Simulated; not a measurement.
# V_P (−1) in a 54-atom cell of BP (F-43m), part 2 of 2

How does the lattice of BP (F-43m) respond to V_P at charge −1, and which states lie at the filling edge? The model is a cell of 54 host atoms with 1 P taken out.

Plane-wave PAW DFT, r2SCAN; relaxation and single points of a defect supercell at fixed charge in a uniform background.

So far: The starting structure; Geometry, r2SCAN.

### Step 3. Single point on the relaxed structure

Level of this step: plane-wave PAW DFT, r2SCAN; single point of a charged defect supercell on the structure relaxed with r2SCAN; PAW set soft_1.

This run also reports how far each state near the gap is spread, and the spin density at the nuclei.

Contents of qm1_M2.point/input.yaml:

```yaml
crystal:
  checkpoint: "../qm1_M2.relax.run"
  host: checkpoint
total_charge: -1
basis:
  ecutwfc: 500
  xc_grid: 2
hamiltonian:
  xc: r2scan
  pseudopotentials: { kind: paw, paw: { folder: soft_1 } }
kpoints:
  mp_grid: { grid: [2, 2, 2], shift: [0.5, 0.5, 0.5] }
magnetization:
  spin_polarized: true
  initial_magnetization: 2
  spin_locking: { lock_magnetization: hard }
scf:
  occupations: { method: fixed }
  max_iter: 60
output:
  forces: true
  eigenvalues: true
  charged_corrections:
    epsilon: 9.31
    static_epsilon: 9.42
    defect_position: [0.25, 0.583333, 0.583333]
  eigenstates: { localisation: true }
  populations: true
  efg: {}
checkpoint:
  read: "../qm1_M2.relax.run"
  write: "../qm1_M2.point.run"
  compress: false
  write_wavefunctions: false
  write_every: 100000
```

The run is started by

```console
$ dft run input.yaml --threads 4 --pin off --max-ram 7536MiB --backend cpu --events-out ev --progress --plain --runs-dir out
```

Numbers of over 12 decimals in the logs are rounded to 6 here.

The program printed:

```text
[...]
crystal.checkpoint: the structure is that of <dir>, a `relax` run, at its step 5: its result, under r2scan at a charge of -1 e; 53 atoms read, 0 with a starting moment; crystal.structure_sha256 for this input is
[...]
Crystal: 53 atoms, lattice volume = 658.912 Å³
Basis set: ecut = 500 eV, 16625 PW (Γ), exchange–correlation on 144×144×144 points (8 copies of the dense FFT grid, shifted against one another)
Bands: 160, of which v1, the nominal top of the filled ones, is band 106 counted from 1 (105 counted from 0)
Symmetry: 1 space group operations
[...]
k-points: 4 of 8 (time reversal used)
[...]
Stability of the state it starts from, as read at its close in the collinear treatment: not read, because the mixer in use, unlike msr1, does not test its closes by its own steps (another_mixer); its run was given moments
Starting moments: Σ|m| = 2 μB on 53 of 53 sites; this step starts from the density that it was given
[...]
SCF iter   1: F=—  HF=-23975.477251 eV  |F-HF|=—  |Δ(HF+E_count)|=         —  Δρ=1.26e-6 (↑1.26e-6 ↓1.19e-6)  dr2=3.60e-8  dr2_τ=1.34e-10  dr2_m=1.65e-10  M=2.000 μB ∫|m|=3.301 μB  β_m=1.20  ethr=5.38e-11  ⟨swp⟩=3.5  Hψ=3007  notcnv=0
[...]
SCF iter   2: F=-23975.477251 eV  HF=-23975.477251 eV  |F-HF|=1.20e-8  |Δ(HF+E_count)|=   9.12e-9  Δρ=9.55e-7 (↑9.55e-7 ↓9.29e-7)  dr2=2.14e-8  dr2_τ=7.55e-11  dr2_m=3.56e-11  M=2.000 μB ∫|m|=3.301 μB  ethr=1.70e-11  ⟨swp⟩=3.0  Hψ=2180  notcnv=0
SCF 1 converged in 2 iterations: F = -23975.477251 eV  dr2 = 2.14e-8
[...]
this state was not tested for a lower state beside it, because the mixer in use, unlike msr1, does not test its closes by its own steps (another_mixer; see scf.mixing.algorithm and scf.lower_state_search)
SCF converged after 2 iterations
Magnetization: 2.0000 μB (107.0000 up, 105.0000 down)
Absolute magnetization: 3.3111 μB (∫|ρ↑−ρ↓|, with the PAW one-centre terms)
[...]
Per-site moments (μB) at R_I (Å): [(0.00477288, 0.822584), (-0.000786824, 0.823048), (0.010885, 0.822190), [... 50 left out ...]
Free energy (F): -23975.477251 eV
[...]
Internal energy: -23975.477251 eV  (E = F + TS)
E sigma→0 (E₀):  -23975.477251 eV
Fermi energy:    9.510724 (↑ 9.510724, ↓ 8.351637) eV
[...]
--- Forces (eV/Å), atoms counted from 1 ---
  atom   1  B      0.00087376     0.00034990     0.00049935
  atom   2  P     -0.00184382    -0.00076256     0.00255239
  [... 1 atom left out ...]
  atom   4  P      0.00091451     0.00351446     0.00106059
  [... 1 atom left out ...]
  atom   6  P     -0.00269580    -0.00093805    -0.00086434
  [... 6 atoms left out ...]
  atom  13  P      0.00149649     0.00006925    -0.00025710
  [... 1 atom left out ...]
  atom  15  P     -0.00018380    -0.00233765    -0.00069906
  atom  16  B      0.00874356    -0.00808283     0.00141287
  [... 4 atoms left out ...]
  atom  21  P      0.00115499    -0.00374973    -0.00284785
  [... 6 atoms left out ...]
  atom  28  B     -0.00935687     0.01029633    -0.01204437
  [... 3 atoms left out ...]
  atom  32  B      0.00421682     0.00930606    -0.00153852
  [... 1 atom left out ...]
  atom  34  B      0.00468153    -0.00856713    -0.00170720
  [... 16 atoms left out ...]
  atom  51  P      0.00376561    -0.00336182     0.00139159
  [... 2 atoms left out ...]
  max |Σ_I F_I| component: 4.89e-3 eV/Å
--- PAW observables at the nuclei: V_zz in 10²¹ V/m², potentials from the cell's mean, atoms counted from 1 ---
  [... 6 lines on atoms farther from the defect left out ...]
  atom   4  P  V_zz =    -0.752039   η = 0.7052   by run symmetry: allowed
            electrostatic potential = -1493.995742 V   contact ρ = 16084.283379 e/Å³   contact ρ_s (e/Å³): all electrons +0.240772, valence +0.220631
  [... 2 lines on atoms farther from the defect left out ...]
  atom   6  P  V_zz =    -0.924378   η = 0.3626   by run symmetry: allowed
[...]
atom  13  P  V_zz =    -1.332058   η = 0.1990   by run symmetry: allowed
[...]
atom  15  P  V_zz =    -1.393195   η = 0.4459   by run symmetry: allowed
[...]
atom  16  B  V_zz =    +0.262078   η = 0.1867   by run symmetry: allowed
[...]
atom  21  P  V_zz =    -0.920001   η = 0.3754   by run symmetry: allowed
[...]
atom  28  B  V_zz =    +1.084898   η = 0.0414   by run symmetry: allowed
[...]
atom  32  B  V_zz =    +0.261338   η = 0.1841   by run symmetry: allowed
[...]
atom  34  B  V_zz =    +0.313940   η = 0.0839   by run symmetry: allowed
[...]
atom  51  P  V_zz =    -1.327771   η = 0.2071   by run symmetry: allowed
[...]
--- Charged-cell corrections in eV (Makov–Payne, q = -1.000 e, ε = 9.310 of the electrons, 9.420 with the ions) ---
[...]
E_corr1          = +0.256686  (monopole, q²α_M/2εL)
  F Makov-Payne    = n/a  (the rows are of the electrons' constant alone; dft place-levels tells what screens the charge)
[...]
--- Band table (eV; the first three rows and the last of 8) ---
[...]
[... further k-points left out ...]
--- Löwdin populations: 53 sites ---
  site symbol       q [e]    m [muB]
     0      B      3.6107     0.0096
     1      P      4.3571    -0.0014
  [... 1 atom left out ...]
     3      P      4.3276     0.0323
  [... 1 atom left out ...]
     5      P      4.3269     0.0315
  [... 6 atoms left out ...]
    12      P      4.3218    -0.0408
  [... 1 atom left out ...]
    14      P      4.3211    -0.0398
    15      B      3.6140     0.7211
  [... 4 atoms left out ...]
    20      P      4.3271     0.0314
  [... 6 atoms left out ...]
    27      B      3.5598    -0.4709
  [... 3 atoms left out ...]
    31      B      3.6143     0.7214
  [... 1 atom left out ...]
    33      B      3.6173     0.6995
  [... 16 atoms left out ...]
    50      P      4.3224    -0.0407
  [... 2 atoms left out ...]
  spilling = 0.008651 (of n_electrons = 212.000000)
```

Wall time 34 s (4 threads of Intel Xeon Platinum 8375C at 2.90GHz (Ice Lake), shared host); peak memory 3 GiB; 2.2 min of CPU time.

States next to the filling edge at the first k-point, on the run's own zero (eigenstates.tsv). The participation number counts the atoms that a state is spread over, of 53; bands count from 0.

| spin | band | energy (eV) | occupation | participation | largest share on | share |
| --- | --- | --- | --- | --- | --- | --- |
| down | 99 | 7.000 | 1.00 | 46.4 | B14 | 0.03 |
| down | 100 | 7.008 | 1.00 | 46.8 | P35 | 0.03 |
| down | 101 | 7.092 | 1.00 | 48.0 | B3 | 0.03 |
| down | 102 | 7.656 | 1.00 | 16.9 | B28 | 0.21 |
| down | 103 | 7.814 | 1.00 | 48.4 | B9 | 0.03 |
| down | 104 | 7.955 | 1.00 | 28.0 | B28 | 0.11 |
| down | 105 | 9.992 | 0.00 | 24.3 | B28 | 0.13 |
| down | 106 | 10.149 | 0.00 | 51.2 | P29 | 0.03 |
| down | 107 | 10.170 | 0.00 | 50.6 | B34 | 0.04 |
| down | 108 | 10.347 | 0.00 | 46.6 | B28 | 0.05 |
| down | 109 | 10.462 | 0.00 | 46.5 | P31 | 0.03 |
| up | 101 | 7.036 | 1.00 | 46.0 | B9 | 0.03 |
| up | 102 | 7.138 | 1.00 | 11.5 | B16 | 0.16 |
| up | 103 | 7.721 | 1.00 | 46.1 | B9 | 0.03 |
| up | 104 | 7.783 | 1.00 | 47.8 | B9 | 0.03 |
| up | 105 | 9.148 | 1.00 | 6.4 | B34 | 0.37 |
| up | 106 | 9.511 | 1.00 | 7.6 | B32 | 0.25 |
| up | 107 | 10.101 | 0.00 | 46.5 | B28 | 0.06 |
| up | 108 | 10.195 | 0.00 | 50.3 | P29 | 0.03 |
| up | 109 | 10.256 | 0.00 | 49.2 | P49 | 0.03 |
| up | 110 | 10.393 | 0.00 | 38.9 | B28 | 0.09 |
| up | 111 | 10.491 | 0.00 | 44.0 | P31 | 0.03 |

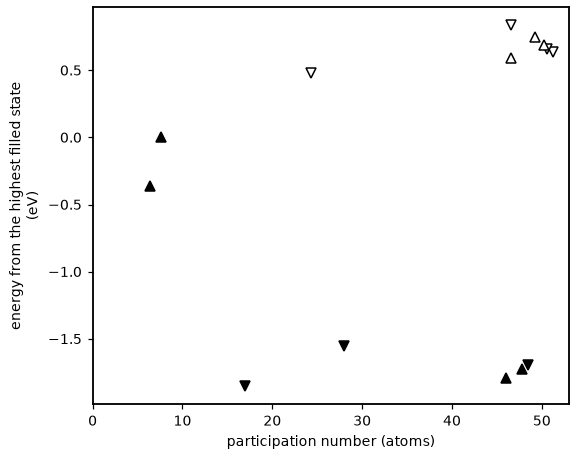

States next to the filling edge at the first k-point: energy against spread. Filled marks are occupied, open marks empty; triangles up and down are the spins.

Under r2SCAN at the first k-point of a 2×2×2 shifted mesh, the highest filled state is spin up, spread over 8 of 53 atoms, and the lowest empty one, 0.48 eV above it, is spin down, spread over 24 of 53 atoms.

Valence electrons by atom (Löwdin), nearest atoms first, with the excess over far atoms of the same element, which can also hold differences between inequivalent host sites (the log counts sites from 0):

| atom | distance from the centre (Å) | electrons | excess |
| --- | --- | --- | --- |
| B28 | 2.11 | 3.560 | -0.046 |
| B16 | 2.18 | 3.614 | 0.008 |
| B32 | 2.18 | 3.614 | 0.009 |
| B34 | 2.19 | 3.617 | 0.011 |
| P4 | 3.22 | 4.328 | -0.029 |
| P6 | 3.22 | 4.327 | -0.029 |
| P21 | 3.22 | 4.327 | -0.029 |
| P51 | 3.24 | 4.322 | -0.034 |

The largest moments in the atoms' spheres: B16 0.28, B32 0.28, B34 0.27, B28 -0.17, B52 0.04, B30 0.04 μB.

Isotropic hyperfine couplings from the contact spin densities (Fermi contact term with core polarisation, no dipolar part), the largest:

| atom | isotope | distance from the centre (Å) | contact spin density (e/Å³) | A (MHz) |
| --- | --- | --- | --- | --- |
| B16 | 11B | 2.18 | 0.900 | 95.7 |
| B32 | 11B | 2.18 | 0.889 | 94.5 |
| B34 | 11B | 2.19 | 0.874 | 92.9 |
| B28 | 11B | 2.11 | -0.449 | -47.8 |
| P13 | 31P | 3.24 | -0.309 | -41.5 |
| P51 | 31P | 3.24 | -0.308 | -41.3 |
| P15 | 31P | 3.24 | -0.304 | -40.9 |
| P6 | 31P | 3.22 | 0.243 | 32.6 |
| P21 | 31P | 3.22 | 0.242 | 32.4 |
| P4 | 31P | 3.22 | 0.241 | 32.3 |

From the caveats of place-levels on the r2SCAN run of this state at a 2×2×2 shifted mesh, each cut to its opening words:

- charge −1 (2 μB): it parts from the run at its places by a charge that spreads by about 1.6 Å along one vector (1.4 Å or more is wide), by its potential at epsilon 9.31, taken [...]
- charge −1 (2 μB): its alignment with the host at atomic sites is doubtful: the mean over the far sites moves by +0.0759 eV from their farther parts to their nearer, more than [...]
- charge −1 (2 μB): flagged: stability check not made

### Step 4. Outcome

* charge: −1
* total moment: 2.00 μB, locked in the input
* energy over the lowest state of this charge, uncorrected: 0.03 eV
* energy gained in the first finished relaxation of this state as set up: 1.77 eV, from the randomly displaced start
* largest displacement from the ideal sites: 0.19 Å
* atoms nearest to the centre: B 2.11, B 2.18, B 2.18, B 2.19, P 3.22, P 3.22, P 3.22, P 3.24, P 3.24, P 3.24, P 3.24, P 3.24, P 3.24, P 3.24 Å
* highest filled state at the first k-point: spin up, spread over 8 of 53 atoms
* lowest empty state at the first k-point: 0.48 eV above it, spin down, spread over 24 of 53 atoms
* largest contact hyperfine coupling: 96 MHz (11B, B16)

At charge −1 the cell relaxes by 1.77 eV from its start (a figure that depends in part on that start) in its first finished relaxation; after the last one (r2SCAN) atoms stand up to 0.19 Å from the ideal sites; at the first k-point the highest filled state is spread over 8 of 53 atoms and the lowest empty one lies 0.48 eV above it. place-levels (r2SCAN) holds charge −1 at 0 μB (lowest) and 2 μB (0.01 eV over the lowest), and puts (0/−1) at 1.46 eV above the valence top, with a gap of 1.47 eV. Another run of this charge, with another spin or start, lies 0.03 eV lower under r2SCAN at a 2×2×2 shifted mesh, a margin that sampling or further relaxation can turn. The energy fell by 1.773 eV from the randomly displaced start; against the sites as typed, B32 ends farthest off, by 0.19 Å, once the mean shift is taken out. What this leaves open: r2SCAN makes the gap too small and tends to spread out bound carriers.

[Logs are printed without paths, hosts, clocks, repeated set-up lines and the standing remarks that a program may print on its own settings, such as how far it seeks lower states.]

[Hosts, paths, dates, database ids (printed as entryN), source tags and the programs' standing remarks are cut or masked in the printed files.]

[A defect's name tells the site on which it was built; relaxed atoms can leave that site.]

[For some hosts the program warned that the k-mesh of the response run may be too coarse for force constants and the static dielectric constant; such warnings are not shown here.]
